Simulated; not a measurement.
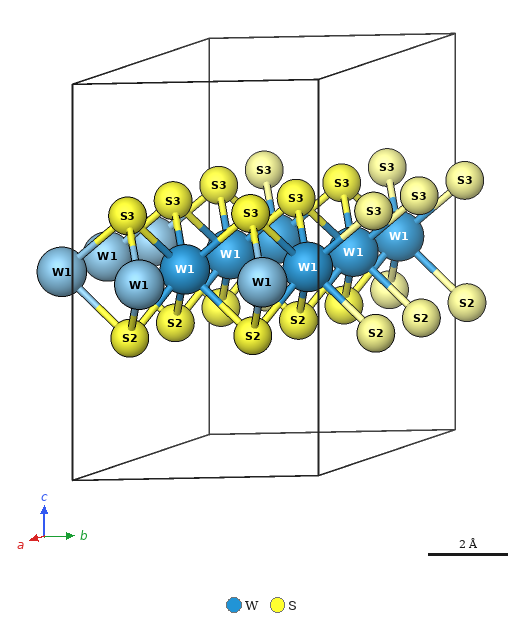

**Figure 1.** The structure (ball-and-stick view of the 3 × 2 repeat of the cell, with the vacuum cut short, seen slightly off an axis; neighbours outside the cell are drawn fainter; atoms are numbered from 1 in the order of the input). Near neighbours in the crystal (not all of them lie inside the picture): W has 6 S at 2.33 to 2.49 Å; S has 3 W at 2.33 to 2.49 Å.

## What a change does: single-point calculation on WS$_{2}$

System: WS$_{2}$ (3 atoms in the cell).
Method of the first run: DFT PBE+D3(BJ), scalar-relativistic, plane waves, PAW, PAW set soft_1, no spin polarisation.

The structure derives from a Materials Project entry. Text and figures count atoms from 1; the logs count them from 0 in places.

### The input, the first run
```yaml
crystal:
  lattice:
    - [3.1598870889, 0.0, 0.0]
    - [-1.5799435444, 2.7365424921, 0.0]
    - [0.0, 0.0, 16.9398492058]
  atoms:
    - { symbol: W, position: [0.3333333333, 0.6666666667, 0.0006856274] }
    - { symbol: S, position: [0.6419822404, 0.3333333333, 0.9049991431] }
    - { symbol: S, position: [0.691351093, 0.3333333333, 0.0910692989] }
basis:
  ecutwfc: 420
kpoints:
  mp_grid: { grid: [12, 12, 2] }
hamiltonian:
  xc: pbe
  pseudopotentials: { kind: paw, paw: { folder: soft_1 } }
  dispersion: d3bj
scf:
  occupations: { method: gaussian, width: 0.05 }
output:
  forces: true
  stress: true
  eigenvalues: true
```

Command:
```bash
dft run input.yaml --threads 1 --pin off --max-ram 2048MiB --backend cpu --events-out ev --progress --plain --runs-dir out
```

Hardware: 1 thread of Intel Xeon (Sapphire Rapids), 64 GiB of memory available, shared host.

### Output, shortened to warnings, some set-up lines, iterations and results (the first run)
```
Basis set: ecut = 420 eV, 2841 PW (Γ), exchange–correlation on 48×48×240 points (8 copies of the dense FFT grid, shifted against one another)
Symmetry: 1 space group operations
k-points: 148 of 288 (time reversal used)
Initial density: superposition of atomic densities (neutral atoms: chi_scale 0, normalization atom)
[...]
SCF iter   1: F=—  HF=-12193.788234 eV  |F-HF|=—  |Δ(HF+E_count)|=         —  Δρ=2.87e-2  dr2=1.38e0  ethr=3.10e-3  ⟨swp⟩=11.2  Hψ=21041  notcnv=0
SCF iter   2: F=—  HF=-12193.410518 eV  |F-HF|=—  |Δ(HF+E_count)|=   3.78e-1  Δρ=1.27e-2  dr2=2.73e-1  ethr=3.10e-3  ⟨swp⟩=3.9  Hψ=7498  notcnv=0
SCF iter   3: F=—  HF=-12193.438051 eV  |F-HF|=—  |Δ(HF+E_count)|=   2.75e-2  Δρ=1.04e-2  dr2=4.68e-1  ethr=1.05e-3  ⟨swp⟩=3.1  Hψ=4907  notcnv=0
SCF iter   4: F=—  HF=-12193.367922 eV  |F-HF|=—  |Δ(HF+E_count)|=   7.01e-2  Δρ=4.68e-3  dr2=2.44e-2  ethr=1.05e-3  ⟨swp⟩=3.2  Hψ=5138  notcnv=0
SCF iter   5: F=—  HF=-12193.367097 eV  |F-HF|=—  |Δ(HF+E_count)|=   8.25e-4  Δρ=1.41e-3  dr2=2.08e-2  ethr=9.39e-5  ⟨swp⟩=2.7  Hψ=4434  notcnv=0
SCF iter   6: F=—  HF=-12193.364694 eV  |F-HF|=—  |Δ(HF+E_count)|=   2.40e-3  Δρ=4.96e-4  dr2=2.34e-4  ethr=7.99e-5  ⟨swp⟩=2.0  Hψ=3031  notcnv=0
SCF iter   7: F=—  HF=-12193.364726 eV  |F-HF|=—  |Δ(HF+E_count)|=   3.24e-5  Δρ=1.67e-4  dr2=1.58e-4  ethr=8.98e-7  ⟨swp⟩=3.8  Hψ=5874  notcnv=0
SCF iter   8: F=—  HF=-12193.364700 eV  |F-HF|=—  |Δ(HF+E_count)|=   2.57e-5  Δρ=5.34e-5  dr2=1.16e-5  ethr=6.07e-7  ⟨swp⟩=2.4  Hψ=3177  notcnv=0
SCF iter   9: F=—  HF=-12193.364652 eV  |F-HF|=—  |Δ(HF+E_count)|=   4.78e-5  Δρ=9.01e-6  dr2=1.29e-7  ethr=4.45e-8  ⟨swp⟩=2.1  Hψ=3630  notcnv=0
SCF iter  10: F=-12193.364652 eV  HF=-12193.364652 eV  |F-HF|=2.61e-8  |Δ(HF+E_count)|=   2.48e-8  Δρ=2.73e-6  dr2=3.28e-8  ethr=3.85e-10  ⟨swp⟩=8.7  Hψ=14195  notcnv=0
SCF 1 converged in 10 iterations: F = -12193.364652 eV  dr2 = 3.28e-8
SCF converged after 10 iterations
Free energy (F): -12193.364652 eV
Harris-Foulkes:  -12193.364652 eV  (|F-HF|=2.61e-8)
Internal energy: -12193.364652 eV  (E = F + TS)
E sigma→0 (E₀):  -12193.364652 eV
Fermi energy:    1.344228 eV
--- Per-component energies (eV) ---
  E_band       = -464.136413
  E_kinetic    = 634.417848
  E_local      = -12449.168413  (includes V_loc(G=0)·N_el)
  E_nonlocal   = 43.823656
  E_hartree    = 5942.717002
  E_xc         = -445.923775
  E_vxc        = -397.375515  (∫ρ·V_xc dr)
  E_paw        = -9794.719836  (= ΣΔE_a)
  E_vpaw       = -181.287438  (= ΣTr[D̂ρ^β])
  E_aug_tail   = 0.000153  (compensation charges beyond the density's cutoff)
  E_ewald      = 3876.421012
  E_disp       = -0.932299  (pairwise vdW)
  E_smearing   = -0.000000  (= −TS)
  E_closure    = -0.000000  (closes the sum)
  Σ components = -12193.364652   (vs F -12193.364652, Δ=0.00e0)
--- Forces (eV/Å), atoms counted from 1 ---
  atom   1  W      0.16809344     0.10070923    -1.48026533
  atom   2  S      0.69497258    -0.04239780     0.62610392
  atom   3  S     -0.86306773    -0.05831215     0.85417027
  max |Σ_I F_I| component: 8.86e-6 eV/Å
--- Stress (GPa, compression-positive) ---
        0.163331       0.197462      -2.677485
        0.197462       0.149305      -0.022486
       -2.677486      -0.022486       0.306654
  P = ⅓ Tr σ = 0.2064 GPa (2.064 kbar)
```

For the second run the input was changed thus:
```diff
-    - { symbol: S, position: [0.6419822404, 0.3333333333, 0.9049991431] }
-    - { symbol: S, position: [0.691351093, 0.3333333333, 0.0910692989] }
+    - { symbol: S, position: [0.6584385246, 0.3333333333, 0.9049991431] }
+    - { symbol: S, position: [0.6748948088, 0.3333333333, 0.0910692989] }
```

Predict how the results change.

With the same functional and potentials, the second run lies 18.0 meV per atom lower. The largest force goes from 1.493 to 1.470 eV/Å. The number of SCF iterations is the same. On the same kind of shared host the second run took about 1.5 times as long.

### Output, shortened to warnings, some set-up lines, iterations and results (the second run)
```
Basis set: ecut = 420 eV, 2841 PW (Γ), exchange–correlation on 48×48×240 points (8 copies of the dense FFT grid, shifted against one another)
Symmetry: 1 space group operations
k-points: 148 of 288 (time reversal used)
Initial density: superposition of atomic densities (neutral atoms: chi_scale 0, normalization atom)
[...]
SCF iter   1: F=—  HF=-12193.839641 eV  |F-HF|=—  |Δ(HF+E_count)|=         —  Δρ=2.86e-2  dr2=1.38e0  ethr=3.10e-3  ⟨swp⟩=11.2  Hψ=20932  notcnv=0
SCF iter   2: F=—  HF=-12193.464389 eV  |F-HF|=—  |Δ(HF+E_count)|=   3.75e-1  Δρ=1.27e-2  dr2=2.72e-1  ethr=3.10e-3  ⟨swp⟩=3.9  Hψ=7393  notcnv=0
SCF iter   3: F=—  HF=-12193.491274 eV  |F-HF|=—  |Δ(HF+E_count)|=   2.69e-2  Δρ=1.04e-2  dr2=4.63e-1  ethr=1.05e-3  ⟨swp⟩=3.1  Hψ=4919  notcnv=0
SCF iter   4: F=—  HF=-12193.421928 eV  |F-HF|=—  |Δ(HF+E_count)|=   6.93e-2  Δρ=4.68e-3  dr2=2.46e-2  ethr=1.05e-3  ⟨swp⟩=3.3  Hψ=5199  notcnv=0
SCF iter   5: F=—  HF=-12193.421404 eV  |F-HF|=—  |Δ(HF+E_count)|=   5.23e-4  Δρ=1.47e-3  dr2=2.30e-2  ethr=9.46e-5  ⟨swp⟩=2.8  Hψ=4476  notcnv=0
SCF iter   6: F=—  HF=-12193.418733 eV  |F-HF|=—  |Δ(HF+E_count)|=   2.67e-3  Δρ=4.88e-4  dr2=2.19e-4  ethr=8.85e-5  ⟨swp⟩=2.0  Hψ=3116  notcnv=0
SCF iter   7: F=—  HF=-12193.418762 eV  |F-HF|=—  |Δ(HF+E_count)|=   2.97e-5  Δρ=1.57e-4  dr2=1.32e-4  ethr=8.44e-7  ⟨swp⟩=3.8  Hψ=5950  notcnv=0
SCF iter   8: F=—  HF=-12193.418740 eV  |F-HF|=—  |Δ(HF+E_count)|=   2.20e-5  Δρ=4.95e-5  dr2=8.67e-6  ethr=5.07e-7  ⟨swp⟩=2.5  Hψ=3269  notcnv=0
SCF iter   9: F=—  HF=-12193.418693 eV  |F-HF|=—  |Δ(HF+E_count)|=   4.74e-5  Δρ=8.39e-6  dr2=1.01e-7  ethr=3.34e-8  ⟨swp⟩=2.1  Hψ=3648  notcnv=0
SCF iter  10: F=-12193.418693 eV  HF=-12193.418693 eV  |F-HF|=1.36e-8  |Δ(HF+E_count)|=   8.29e-9  Δρ=2.39e-6  dr2=1.87e-8  ethr=3.85e-10  ⟨swp⟩=8.3  Hψ=14032  notcnv=0
SCF 1 converged in 10 iterations: F = -12193.418693 eV  dr2 = 1.87e-8
SCF converged after 10 iterations
Free energy (F): -12193.418693 eV
Harris-Foulkes:  -12193.418693 eV  (|F-HF|=1.36e-8)
Internal energy: -12193.418693 eV  (E = F + TS)
E sigma→0 (E₀):  -12193.418693 eV
Fermi energy:    1.339463 eV
--- Per-component energies (eV) ---
  E_band       = -464.114774
  E_kinetic    = 634.267489
  E_local      = -12448.486704  (includes V_loc(G=0)·N_el)
  E_nonlocal   = 43.800667
  E_hartree    = 5942.446953
  E_xc         = -445.895975
  E_vxc        = -397.341075  (∫ρ·V_xc dr)
  E_paw        = -9794.700485  (= ΣΔE_a)
  E_vpaw       = -181.263092  (= ΣTr[D̂ρ^β])
  E_aug_tail   = 0.000154  (compensation charges beyond the density's cutoff)
  E_ewald      = 3876.081437
  E_disp       = -0.932230  (pairwise vdW)
  E_smearing   = -0.000000  (= −TS)
  E_closure    = -0.000000  (closes the sum)
  Σ components = -12193.418693   (vs F -12193.418693, Δ=0.00e0)
--- Forces (eV/Å), atoms counted from 1 ---
  atom   1  W      0.05599044     0.01120256    -1.46933868
  atom   2  S      0.23195128    -0.00471635     0.69067282
  atom   3  S     -0.28794276    -0.00648634     0.77867985
  max |Σ_I F_I| component: 1.40e-5 eV/Å
--- Stress (GPa, compression-positive) ---
        0.079613       0.065865      -0.893442
        0.065865       0.078003      -0.002501
       -0.893442      -0.002501       0.065762
  P = ⅓ Tr σ = 0.0745 GPa (0.745 kbar)
```

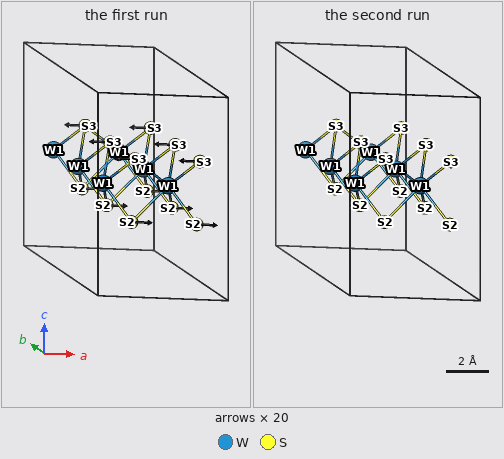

**Figure 2.** The two input geometries at one scale (ball-and-stick view of the 2 × 3 repeat of the cell, with the vacuum cut short, seen slightly off an axis). The black arrows on the first give the shifts of the atoms relative to the cell, with their mean removed, magnified 20 times. The largest moves, 0.052 Å, are those of S2 and S3. W stays in place. (The mean shift of all atoms is removed.) The cell doesn't change. Among the contacts that change: W1–S3 2.434 → 2.399 Å, W1–S2 2.492 → 2.457 Å.

### The two runs side by side

```tsv
quantity	the first run	the second run
outcome	converged	converged
free energy per atom (eV)	−4064.4549	−4064.4729
gap on the mesh (eV)	1.91	1.92
pressure (GPa)	0.21	0.07
largest force (eV/Å)	1.493	1.470
SCF iterations	10	10
irreducible k-points	148	148
plane waves at Γ	2841	2841
wall time (shared host)	26 s	40 s
```

For both runs: Spin–orbit coupling is left out, which matters for W.
